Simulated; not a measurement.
# Atoms in ZnIn₂S₄

ZnIn₂S₄ in the monoclinic space group P2/m; a = 6.768 Å, b = 3.916 Å, c = 13.383 Å and β = 99.3°. The picture shows the structure after relaxing cell and atoms with PBE.

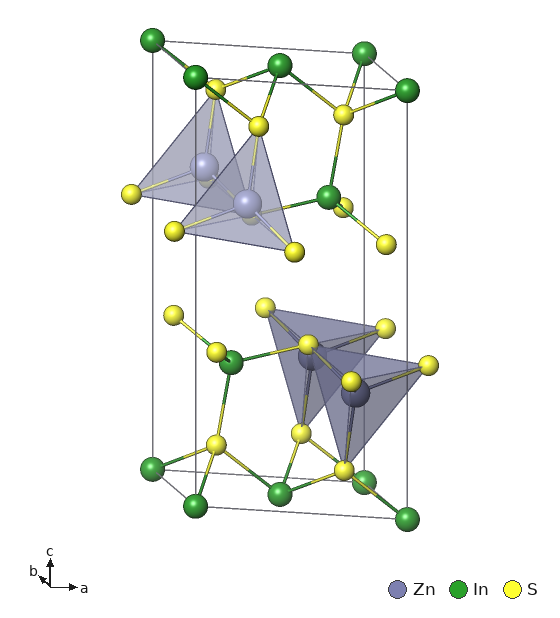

The Zn atoms sit inside the shaded polyhedra. Thin lines mark the conventional cell. Atoms beyond the cell are drawn where they complete the neighbours of those inside.

Each Zn has four S neighbours, 2.35–2.41 Å away, at the corners of a tetrahedron. Of the 4 In atoms in the cell, 2 have six S neighbours, 2.64–2.66 Å away, at the corners of an octahedron. The other 2 have four S neighbours, 2.45–2.57 Å away, at the corners of a tetrahedron. The ZnS₄ tetrahedra share corners with one another. The bonds drawn link the atoms into layers; none run from one layer to the next.

The conventional cell holds 2 formula units in 350.0 Å³, which makes a density of 4.02 g/cm³. The run says nothing on whether this crystal structure is the stable one.

Measured cost: 4 min on 1 thread of Arm Neoverse V2, shared host (cell relaxation, PBE, ZnIn2S4, 14 atoms, k-mesh 4×7×3, cutoff 420 eV).
